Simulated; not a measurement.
**Run report: CHClSi, geometry relaxation**

- system: CHClSi
- method: RKS PBE0-D4/def2-TZVP

Figures and captions count atoms from 1; the log counts them from 0 in places.

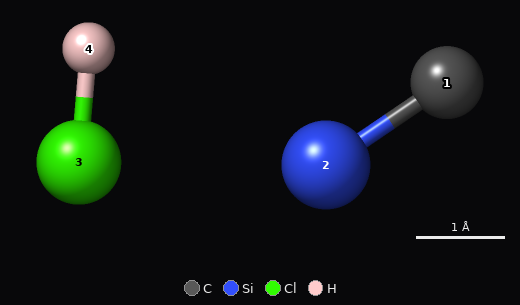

Figure 1. The input geometry (ball-and-stick view, seen on its broad side; atoms are numbered from 1 in the order of the input). Bond lengths as drawn: Cl–H 1.30 Å and C–Si 1.68 Å.

### Input file
```yaml
crystal:
  periodic: [false, false, false]
  atoms:
    - {symbol: C, position_ang: [0.445783, 1.076115, 0.247465]}
    - {symbol: Si, position_ang: [-0.458626, -0.301155, -0.058639]}
    - {symbol: Cl, position_ang: [-0.364671, -3.096472, -0.470829]}
    - {symbol: H, position_ang: [0.925734, -2.974980, -0.335138]}
basis:
  gaussian: {orbitals: def2-TZVP}
hamiltonian: {xc: pbe0, dispersion: d4}
relax: {f_tol: 0.005, max_steps: 200}
```

Launch command:
```bash
dft run in.yaml --threads 2 --pin off --events-out ev --progress --plain --max-ram 4352MiB
```

### Output
```
Functional definition: PBE0
  name "PBE0"
  cite "Adamo & Barone, J. Chem. Phys. 110, 6158 (1999) doi:10.1063/1.478522"
  cite "Perdew, Burke & Ernzerhof, Phys. Rev. Lett. 77, 3865 (1996) doi:10.1103/PhysRevLett.77.3865"
  parent pbe
  parameter a = 0.25
  parameter kappa = 0.804
  parameter beta = 0.06672455060314922
  exchange = (1 - a)*pbe_x(kappa = kappa, mu = beta*pi^2/3) + a*exact_x
  correlation = pbe_c(beta = beta)
760 factors; their error is unknown
mean field evaluation 1: about -21423.0259 eV, gradient 7.1e1 eV
mean field evaluation 2: about -21341.3396 eV, gradient 1.3e2 eV
mean field evaluation 4: about -21437.8474 eV, gradient 9.7e0 eV
mean field evaluation 8: about -21438.1255 eV, gradient 4.8e-1 eV
mean field evaluation 16: about -21438.2042 eV, gradient 1.4e-3 eV
mean field evaluation 32: about -21438.1896 eV, gradient 1.4e0 eV
mean field -21438.20417997 eV, -787.8394722771 hartree, gradient 3.5e-6 eV, S^2 0.000000; 4 other end points of the search recorded, 0 dependent functions left out
the calculation of the forces begins
reference -21438.20420429 eV, -787.8394731709 hartree; 19, 19 occupied and 92, 92 virtual orbitals, 760 factors
relax step   1: F+E_penalty+E_count = -21438.27760255 eV  Δ(F+E_penalty+E_count) = +0.000e0 eV  max|allowed force component| = 6.260e-1 eV/Å  Δτ_max = 0.0000 Å  (88 SCF iters, accepted)
these checks for a lower state are left out or cut short: starts, cluster_reference, orbital_swaps, neighbouring_geometries, increment
760 factors; their error is unknown
mean field -21438.24201090 eV, -787.8408625383 hartree, gradient 2.6e-5 eV, S^2 0.000000; 0 other end points of the search recorded, 0 dependent functions left out
[... from here on the field's lines of each further geometry are left out, up to the last ...]
relax step   2: F+E_penalty+E_count = -21438.31625660 eV  Δ(F+E_penalty+E_count) = -3.865e-2 eV  max|allowed force component| = 4.218e-1 eV/Å  Δτ_max = 0.1950 Å  (54 SCF iters, accepted)
relax step   3: F+E_penalty+E_count = -21438.32570162 eV  Δ(F+E_penalty+E_count) = -9.445e-3 eV  max|allowed force component| = 3.625e-1 eV/Å  Δτ_max = 0.0431 Å  (44 SCF iters, accepted)
relax step   4: F+E_penalty+E_count = -21438.35586040 eV  Δ(F+E_penalty+E_count) = -3.016e-2 eV  max|allowed force component| = 6.358e-1 eV/Å  Δτ_max = 0.1949 Å  (46 SCF iters, accepted)
relax step   5: F+E_penalty+E_count = -21438.41043731 eV  Δ(F+E_penalty+E_count) = -5.458e-2 eV  max|allowed force component| = 4.095e-1 eV/Å  Δτ_max = 0.1974 Å  (44 SCF iters, accepted)
relax step   6: F+E_penalty+E_count = -21438.46338855 eV  Δ(F+E_penalty+E_count) = -5.295e-2 eV  max|allowed force component| = 5.216e-1 eV/Å  Δτ_max = 0.1931 Å  (44 SCF iters, accepted)
relax step   7: F+E_penalty+E_count = -21438.57708876 eV  Δ(F+E_penalty+E_count) = -1.137e-1 eV  max|allowed force component| = 8.213e-1 eV/Å  Δτ_max = 0.1959 Å  (48 SCF iters, accepted)
relax step   8: F+E_penalty+E_count = -21438.74174417 eV  Δ(F+E_penalty+E_count) = -1.647e-1 eV  max|allowed force component| = 1.071e0 eV/Å  Δτ_max = 0.1966 Å  (43 SCF iters, accepted)
relax step   9: F+E_penalty+E_count = -21438.93495240 eV  Δ(F+E_penalty+E_count) = -1.932e-1 eV  max|allowed force component| = 6.549e-1 eV/Å  Δτ_max = 0.1946 Å  (41 SCF iters, accepted)
relax step  10: F+E_penalty+E_count = -21439.13435350 eV  Δ(F+E_penalty+E_count) = -1.994e-1 eV  max|allowed force component| = 9.092e-1 eV/Å  Δτ_max = 0.1952 Å  (39 SCF iters, accepted)
relax step  11: F+E_penalty+E_count = -21439.58299864 eV  Δ(F+E_penalty+E_count) = -4.486e-1 eV  max|allowed force component| = 2.029e0 eV/Å  Δτ_max = 0.1954 Å  (38 SCF iters, accepted)
relax step  12: F+E_penalty+E_count = -21440.55507328 eV  Δ(F+E_penalty+E_count) = -9.721e-1 eV  max|allowed force component| = 2.950e0 eV/Å  Δτ_max = 0.1949 Å  (36 SCF iters, accepted)
relax step  13: F+E_penalty+E_count = -21441.66897846 eV  Δ(F+E_penalty+E_count) = -1.114e0 eV  max|allowed force component| = 2.801e0 eV/Å  Δτ_max = 0.1955 Å  (38 SCF iters, accepted)
relax step  14: F+E_penalty+E_count = -21442.30029281 eV  Δ(F+E_penalty+E_count) = -6.313e-1 eV  max|allowed force component| = 4.535e0 eV/Å  Δτ_max = 0.1932 Å  (39 SCF iters, accepted)
relax step  15: F+E_penalty+E_count = -21442.86205775 eV  Δ(F+E_penalty+E_count) = -5.618e-1 eV  max|allowed force component| = 1.532e0 eV/Å  Δτ_max = 0.2000 Å  (37 SCF iters, accepted)
relax step  16: F+E_penalty+E_count = -21442.84549283 eV  Δ(F+E_penalty+E_count) = +1.656e-2 eV  max|allowed force component| = 2.545e0 eV/Å  Δτ_max = 0.1956 Å  (37 SCF iters, rejected (line search))
relax step  17: F+E_penalty+E_count = -21443.03349238 eV  Δ(F+E_penalty+E_count) = -1.714e-1 eV  max|allowed force component| = 9.655e-1 eV/Å  Δτ_max = 0.0972 Å  (31 SCF iters, accepted)
relax step  18: F+E_penalty+E_count = -21443.13248938 eV  Δ(F+E_penalty+E_count) = -9.900e-2 eV  max|allowed force component| = 3.386e-1 eV/Å  Δτ_max = 0.0992 Å  (37 SCF iters, accepted)
relax step  19: F+E_penalty+E_count = -21443.15102727 eV  Δ(F+E_penalty+E_count) = -1.854e-2 eV  max|allowed force component| = 2.120e-1 eV/Å  Δτ_max = 0.0403 Å  (31 SCF iters, accepted)
relax step  20: F+E_penalty+E_count = -21443.15837691 eV  Δ(F+E_penalty+E_count) = -7.350e-3 eV  max|allowed force component| = 1.032e-1 eV/Å  Δτ_max = 0.0402 Å  (31 SCF iters, accepted)
relax step  21: F+E_penalty+E_count = -21443.15885878 eV  Δ(F+E_penalty+E_count) = -4.819e-4 eV  max|allowed force component| = 8.493e-2 eV/Å  Δτ_max = 0.0255 Å  (31 SCF iters, accepted)
relax step  22: F+E_penalty+E_count = -21443.15931810 eV  Δ(F+E_penalty+E_count) = -4.593e-4 eV  max|allowed force component| = 1.732e-2 eV/Å  Δτ_max = 0.0106 Å  (32 SCF iters, accepted)
the calculation of the forces begins
reference -21443.07750843 eV, -788.0185637949 hartree; 19, 19 occupied and 92, 92 virtual orbitals, 760 factors
relax step  23: F+E_penalty+E_count = -21443.15934166 eV  Δ(F+E_penalty+E_count) = -2.357e-5 eV  max|allowed force component| = 6.886e-4 eV/Å  Δτ_max = 0.0013 Å  (33 SCF iters, accepted)
760 factors; their error is unknown
mean field evaluation 224: about -21442.5685 eV, gradient 1.1e1 eV
```

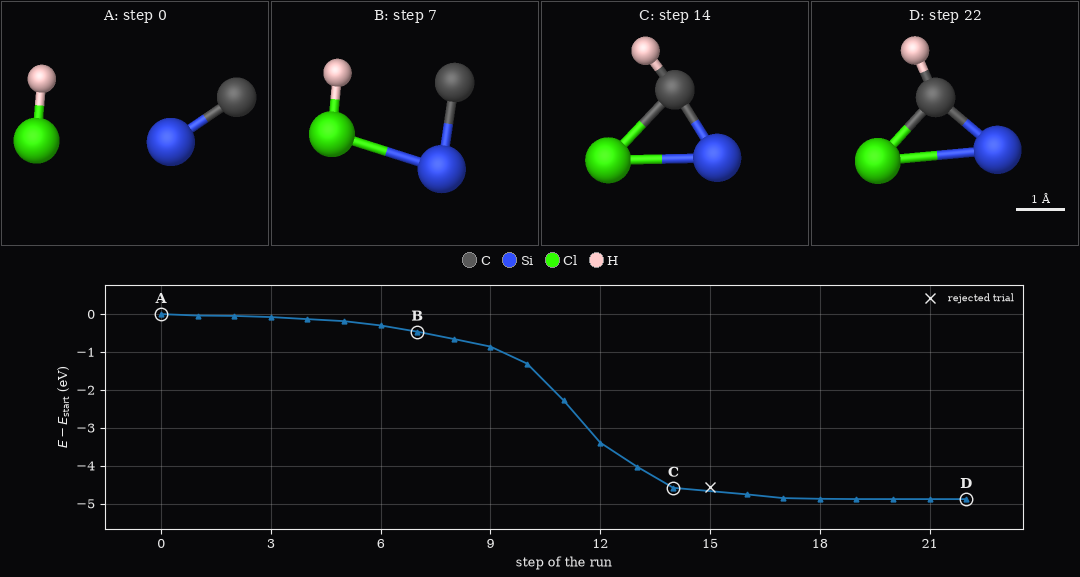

Figure 2. Frames of the relaxation (ball-and-stick view, seen on its broad side) above the curves, on which the letters mark them (the first geometry is step 0 here and step 1 in the log).

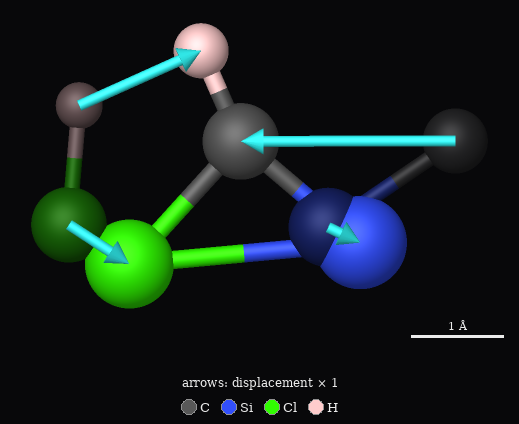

Figure 3. Start (faint) and end (solid) with the displacements as teal arrows, at true length (ball-and-stick view, seen on its broad side). The two geometries are laid on each other by the best rigid fit. After 22 geometry steps the energy has fallen by 4.882 eV. The largest force component goes from 0.63 to 0.00069 eV/Å. The line search rejected the trial step at point 15 (counted from 0) and went back. The largest move after the best rigid fit is that of C1, 2.34 Å. Largest moves by element: C 2.34 Å, H 1.46 Å, Cl 0.79 Å, Si 0.39 Å. Among the contacts that change: C1–H4 4.121 → 1.079 Å, C1–Cl3 4.311 → 1.807 Å, Cl3–H4 1.303 → 2.453 Å, Si2–Cl3 2.827 → 2.529 Å. New bonds form: C1–Cl3 (4.31 → 1.81 Å), C1–H4 (4.12 → 1.08 Å). Bonds break: Cl3–H4 (1.30 → 2.45 Å). (Atoms are counted from 1 in the order of the input.)

```
mean field -21443.07748632 eV, -788.0185629823 hartree, gradient 1.5e-5 eV, S^2 0.000000; 1 other end points of the search recorded, 0 dependent functions left out
the calculation of the forces begins
reference -21443.07750843 eV, -788.0185637949 hartree; 19, 19 occupied and 92, 92 virtual orbitals, 760 factors
Total energy: -21443.15936377 eV, -788.0215719232 hartree
Atom 0 at     0.472288    -1.168013    -0.103085 Å, force     0.000475    -0.000652     0.000314 eV/Å
Atom 1 at    -0.878551    -0.123101    -0.078768 Å, force    -0.000381     0.000102    -0.000133 eV/Å
Atom 2 at    -0.571216    -2.613647    -0.394933 Å, force     0.000511     0.000689     0.000089 eV/Å
Atom 3 at     1.525699    -1.391731    -0.040356 Å, force    -0.000605    -0.000139    -0.000269 eV/Å
Dipole moment:     0.096582     0.172996     0.032470 e Å
```

### Trajectory as extended XYZ (Å, eV, eV/Å), 23 frames, from step=1 to step=23
```
4
Properties=species:S:1:pos:R:3:forces:R:3 step=1 energy=-21438.27760
C     0.4458    1.0761    0.2475   -0.1467  -0.4159  -0.0793
Si   -0.4586   -0.3012   -0.0586    0.0661   0.3968   0.0682
Cl   -0.3647   -3.0965   -0.4708    0.6260   0.1117   0.0742
H     0.9257   -2.9750   -0.3351   -0.5454  -0.0926  -0.0632
4
Properties=species:S:1:pos:R:3:forces:R:3 step=2 energy=-21438.31626
C     0.5292    0.9699    0.2398   -0.1866  -0.3263  -0.0697
Si   -0.6388   -0.2269   -0.0655    0.1681   0.1552   0.0417
Cl   -0.3171   -3.0199   -0.4545    0.4218   0.1319   0.0583
H     0.9749   -3.0195   -0.3369   -0.4032   0.0393  -0.0304
4
Properties=species:S:1:pos:R:3:forces:R:3 step=3 energy=-21438.32570
C     0.5298    0.9274    0.2332    0.2169   0.1187   0.0404
Si   -0.6450   -0.2304   -0.0665   -0.2125  -0.2463  -0.0595
Cl   -0.3137   -2.9880   -0.4495    0.3581   0.0596   0.0415
H     0.9771   -3.0054   -0.3343   -0.3625   0.0680  -0.0224
4
Properties=species:S:1:pos:R:3:forces:R:3 step=4 energy=-21438.35586
C     0.6105    0.7519    0.2138    0.1003  -0.0198   0.0071
Si   -0.7187   -0.2656   -0.0791   -0.1109  -0.1650  -0.0362
Cl   -0.3160   -2.9699   -0.4472    0.6358   0.2414   0.0950
H     0.9724   -2.8129   -0.3046   -0.6252  -0.0567  -0.0659
4
Properties=species:S:1:pos:R:3:forces:R:3 step=5 energy=-21438.41044
C     0.6717    0.5656    0.1909    0.1132  -0.0749   0.0001
Si   -0.7868   -0.3228   -0.0944   -0.1790  -0.0720  -0.0290
Cl   -0.3052   -2.8676   -0.4311    0.4095   0.2220   0.0721
H     0.9685   -2.6717   -0.2826   -0.3438  -0.0750  -0.0431
4
Properties=species:S:1:pos:R:3:forces:R:3 step=6 energy=-21438.46339
C     0.7317    0.3835    0.1686   -0.0340  -0.2485  -0.0412
Si   -0.8598   -0.3463   -0.1051   -0.1340   0.0939   0.0009
Cl   -0.2801   -2.7920   -0.4174   -0.3536   0.1542  -0.0089
H     0.9564   -2.5417   -0.2633    0.5216   0.0005   0.0492
4
Properties=species:S:1:pos:R:3:forces:R:3 step=7 energy=-21438.57709
C     0.7734    0.1937    0.1437   -0.8213  -0.6934  -0.1895
Si   -0.9681   -0.3282   -0.1132    0.5253   0.4483   0.1224
Cl   -0.2588   -2.6719   -0.3968   -0.0717   0.2623   0.0345
H     1.0018   -2.4901   -0.2508    0.3677  -0.0173   0.0326
4
Properties=species:S:1:pos:R:3:forces:R:3 step=8 energy=-21438.74174
C     0.7714   -0.0006    0.1137   -1.0709  -0.7359  -0.2222
Si   -1.0325   -0.2928   -0.1143    0.8292   0.3829   0.1434
Cl   -0.2346   -2.5688   -0.3784   -0.0656   0.1777   0.0217
H     1.0439   -2.4343   -0.2382    0.3073   0.1753   0.0571
4
Properties=species:S:1:pos:R:3:forces:R:3 step=9 energy=-21438.93495
C     0.7226   -0.1859    0.0802    0.5408  -0.6549  -0.0477
Si   -1.0308   -0.2472   -0.1069   -0.6321   0.0900  -0.0492
Cl   -0.2198   -2.5101   -0.3678   -0.0077   0.1544   0.0222
H     1.0762   -2.3533   -0.2226    0.0991   0.4105   0.0746
4
Properties=species:S:1:pos:R:3:forces:R:3 step=10 energy=-21439.13435
C     0.7278   -0.3788    0.0506   -0.5434  -0.4766  -0.1326
Si   -1.0629   -0.2279   -0.1069    0.7932  -0.0014   0.0813
Cl   -0.2089   -2.4617   -0.3594   -0.6679  -0.4312  -0.1310
H     1.0922   -2.2281   -0.2014    0.4181   0.9092   0.1823
4
Properties=species:S:1:pos:R:3:forces:R:3 step=11 energy=-21439.58300
C     0.7186   -0.5515    0.0221   -0.0875  -1.0798  -0.1806
Si   -1.0252   -0.2249   -0.1022    0.5646  -0.1310   0.0384
Cl   -0.2206   -2.4845   -0.3645   -1.8466  -0.8186  -0.3035
H     1.0754   -2.0356   -0.1725    1.3695   2.0294   0.4457
4
Properties=species:S:1:pos:R:3:forces:R:3 step=12 energy=-21440.55507
C     0.7160   -0.7111   -0.0032   -0.8975  -1.2344  -0.2819
Si   -0.9836   -0.2359   -0.0996    0.8363  -0.1832   0.0567
Cl   -0.2770   -2.5054   -0.3733   -2.8890  -1.0170  -0.4332
H     1.0928   -1.8440   -0.1411    2.9502   2.4345   0.6583
4
Properties=species:S:1:pos:R:3:forces:R:3 step=13 energy=-21441.66898
C     0.6859   -0.7572   -0.0135    0.1126  -2.8014  -0.4188
Si   -0.9543   -0.2797   -0.1032   -0.5697   0.3682   0.0007
Cl   -0.4336   -2.5270   -0.3918   -1.3564   0.2430  -0.0931
H     1.2501   -1.7325   -0.1087    1.8135   2.1903   0.5112
4
Properties=species:S:1:pos:R:3:forces:R:3 step=14 energy=-21442.30029
C     0.6735   -0.8862   -0.0344   -4.4008   1.2946  -0.2276
Si   -0.9474   -0.3030   -0.1060    0.3170   0.3708   0.0883
Cl   -0.5481   -2.5223   -0.4020   -0.4517   0.2526  -0.0038
H     1.3702   -1.5850   -0.0746    4.5355  -1.9180   0.1431
4
Properties=species:S:1:pos:R:3:forces:R:3 step=15 energy=-21442.86206
C     0.5995   -1.0029    0.0583   -1.3555  -0.8294  -0.4157
Si   -0.9194   -0.2798   -0.1505   -0.4794   0.4830   0.1004
Cl   -0.6511   -2.5513   -0.3978    0.3029   0.5091   0.2117
H     1.5192   -1.4625   -0.1272    1.5320  -0.1626   0.1035
4
Properties=species:S:1:pos:R:3:forces:R:3 step=16 energy=-21442.84549 accepted=F
C     0.5206   -1.1687    0.0670    1.9281  -0.0521  -0.8679
Si   -0.9061   -0.2527   -0.1629   -0.0433   0.3813   0.2356
Cl   -0.7287   -2.5458   -0.3946    0.6600  -0.1589   0.0786
H     1.6624   -1.3292   -0.1266   -2.5448  -0.1703   0.5537
4
Properties=species:S:1:pos:R:3:forces:R:3 step=17 energy=-21443.03349
C     0.5624   -1.0684   -0.0032   -0.9655  -0.4035  -0.3385
Si   -0.9239   -0.2582   -0.1293   -0.1916   0.5734   0.1382
Cl   -0.6362   -2.5296   -0.3932    0.2164  -0.0908   0.0619
H     1.5459   -1.4402   -0.0915    0.9407  -0.0791   0.1384
4
Properties=species:S:1:pos:R:3:forces:R:3 step=18 energy=-21443.13249
C     0.5221   -1.1198   -0.0779   -0.3386  -0.0375  -0.0964
Si   -0.9222   -0.2012   -0.0977    0.2626   0.1298   0.0625
Cl   -0.6069   -2.5500   -0.3919    0.0410  -0.2104  -0.0176
H     1.5553   -1.4255   -0.0496    0.0349   0.1180   0.0516
4
Properties=species:S:1:pos:R:3:forces:R:3 step=19 energy=-21443.15103
C     0.5031   -1.1366   -0.0977   -0.2120  -0.1263  -0.0265
Si   -0.9054   -0.1664   -0.0862    0.1623  -0.0074   0.0102
Cl   -0.5954   -2.5823   -0.3935    0.0943   0.0544   0.0145
H     1.5458   -1.4112   -0.0397   -0.0446   0.0793   0.0017
4
Properties=species:S:1:pos:R:3:forces:R:3 step=20 energy=-21443.15838
C     0.4783   -1.1681   -0.1008    0.0276   0.1000   0.0085
Si   -0.8828   -0.1368   -0.0814    0.0163   0.0340   0.0087
Cl   -0.5803   -2.6014   -0.3947   -0.0031  -0.1032  -0.0135
H     1.5330   -1.3902   -0.0402   -0.0409  -0.0309  -0.0036
4
Properties=species:S:1:pos:R:3:forces:R:3 step=21 energy=-21443.15886
C     0.4672   -1.1674   -0.1041    0.0730  -0.0849  -0.0014
Si   -0.8763   -0.1139   -0.0771   -0.0263  -0.0004  -0.0035
Cl   -0.5635   -2.6207   -0.3950   -0.0227   0.0383   0.0027
H     1.5209   -1.3945   -0.0409   -0.0240   0.0471   0.0023
4
Properties=species:S:1:pos:R:3:forces:R:3 step=22 energy=-21443.15932
C     0.4722   -1.1682   -0.1029    0.0106  -0.0171  -0.0022
Si   -0.8780   -0.1231   -0.0788   -0.0133   0.0057  -0.0001
Cl   -0.5722   -2.6145   -0.3951    0.0142   0.0173   0.0038
H     1.5261   -1.3907   -0.0403   -0.0116  -0.0059  -0.0014
4
Properties=species:S:1:pos:R:3:forces:R:3 step=23 energy=-21443.15934
C     0.4723   -1.1680   -0.1031    0.0005  -0.0007   0.0003
Si   -0.8786   -0.1231   -0.0788   -0.0004   0.0001  -0.0001
Cl   -0.5712   -2.6136   -0.3949    0.0005   0.0007   0.0001
H     1.5257   -1.3917   -0.0404   -0.0006  -0.0001  -0.0003
```

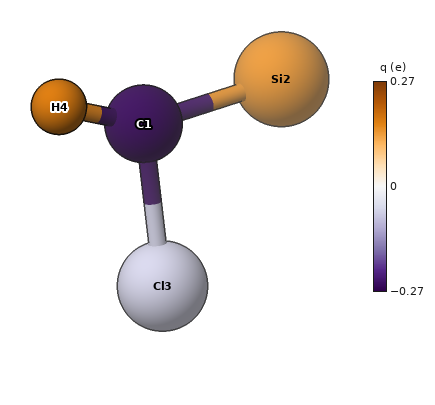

Figure 4. Mulliken charges, as the colour of each atom (ball-and-stick view, seen at a tilt; atoms are numbered from 1 in the order of the input). By element: C −0.26, Si +0.16, Cl −0.07 and H +0.17 e.

### Results in brief

| quantity | value |
| --- | --- |
| outcome | converged |
| total energy | −21443.1594 eV |
| mean-field energy | −21443.0775 eV |
| dispersion energy | −0.0819 eV |
| SCF solution under orbital rotations | stable |
| largest force (length of the vector) at the end | 0.001 eV/Å |
| dipole moment | 0.96 D |
| hardware | 2 threads of Arm Neoverse V2, 23 GiB of memory available, shared host |
| wall time | 35 s (CPU time 65 s) |
| peak memory | 0.18 GiB |
